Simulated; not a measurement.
**BF+ (doublet): inputs that go wrong**

2 inputs are run for BF+ (doublet) as typed; the log has to tell whether the result can be used and what must change.

Program: an electronic-structure code, Gaussian basis. Level of theory: the settings change from run to run. These are calculated values, not measurements.

12 further runs of the same task are left out: 2 for a known fault of the program, 3 that didn't finish, 7 set aside as unsound or not needed.

**1. The system**

The geometry is a PBE0/def2-TZVP stationary point (not a proven minimum) of the parent state, kept for this charge and spin.

2 atoms, charge 1, spin multiplicity 2.

Atoms are counted from 1 here; the program's logs count them from 0.

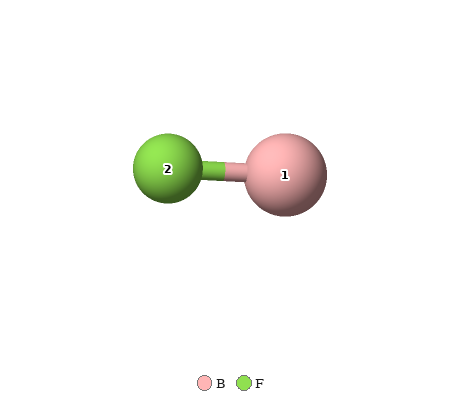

The geometry (boron pink, fluorine green); atoms are numbered from 1 in the order of the file.

**2. Try 1**

in.yaml reads:

```yaml
crystal:
  periodic: [false, false, false]
  atoms:
    - {symbol: B, position_ang: [0.000000, 0.000000, 0.000000]}
    - {symbol: F, position_ang: [0.000000, 0.000000, 1.263100]}
basis:
  gaussian: {orbitals: 6-31G, point_charges: [{charge: 1.00, position_ang: [4.448, 0.601, -0.837]}]}
total_charge: 1
magnetization: {spin_polarized: false, initial_magnetization: 2}
correlation: {method: ccsd, electrons: outside_noble_gas}
```

The run is started by

```console
$ dft run in.yaml --threads 1 --pin off --events-out ev --progress --plain --max-ram 2393MiB
```

Output:

```text
Error: a molecule whose nuclei and cores have a total charge of 14 cannot have a net charge of 1 together with 2 unpaired electrons
```

It took 0.03 s on 1 thread of Arm Neoverse V2, shared host.

What is wrong: The run was refused. The number of unpaired electrons doesn't fit the electron count. To mend it, make charge and initial_magnetization agree.

**3. Try 2**

in.yaml reads:

```yaml
crystal:
  periodic: [false, false, false]
  atoms:
    - {symbol: B, position_ang: [0.000000, 0.000000, 0.000000]}
    - {symbol: F, position_ang: [0.000000, 0.000000, 1.263100]}
basis:
  gaussian: {orbitals: def2-SVP, point_charges: [{charge: -0.50, position_ang: [2.647, 0.019, 0.497]}]}
total_charge: 1
magnetization: {spin_polarized: false, initial_magnetization: 1}
correlation: {method: fic_mrcisd_q, electrons: outside_noble_gas, active_space: {window: {electrons: 2, orbitals: 200}}}
```

Launched as before.

Output:

```text
Functional definition: HF
  name "HF"
  cite "Fock, Z. Phys. 61, 126 (1930) doi:10.1007/BF01340294"
  parent pbe
  exchange = exact_x
  correlation = 0
272 factors; integrals over basis functions are off by at most 9.3e-4 eV
mean field evaluation 1: about -3359.3797 eV, gradient 6.3e1 eV
mean field evaluation 2: about -3359.3798 eV, gradient 6.3e1 eV
mean field evaluation 4: about -3367.0750 eV, gradient 2.8e0 eV
mean field evaluation 8: about -3367.1346 eV, gradient 8.5e-2 eV
mean field evaluation 16: about -3367.0943 eV, gradient 1.9e0 eV
mean field -3367.13465902 eV, -123.7399163932 hartree, gradient 2.6e-6 eV, S^2 0.750000; 2 other end points of the search recorded, 0 dependent functions left out
reference -3367.13465902 eV, -123.7399163932 hartree; 7, 6 occupied and 21, 22 virtual orbitals, 272 factors
Error: 2 electrons in 200 orbitals form no window around the highest filled level of the reference
```

Wall time 0.09 s (1 thread of Arm Neoverse V2, shared host).

What is wrong: The run stopped with an error. The active window can't be built from these electrons and orbitals. Cure: choose counts that fit the spin, the electrons and the basis.

**4. Summary**

| try | level | ended | cause | time |
| --- | --- | --- | --- | --- |
| 1 | CCSD on ROHF/6-31G | refused | the number of unpaired electrons doesn't fit the electron count | 0.03 s |
| 2 | MRCISD+Q(2,200)/def2-SVP | stopped by an error | the active window can't be built from these electrons and orbitals | 0.09 s |

1 refused, 1 stopped by an error.
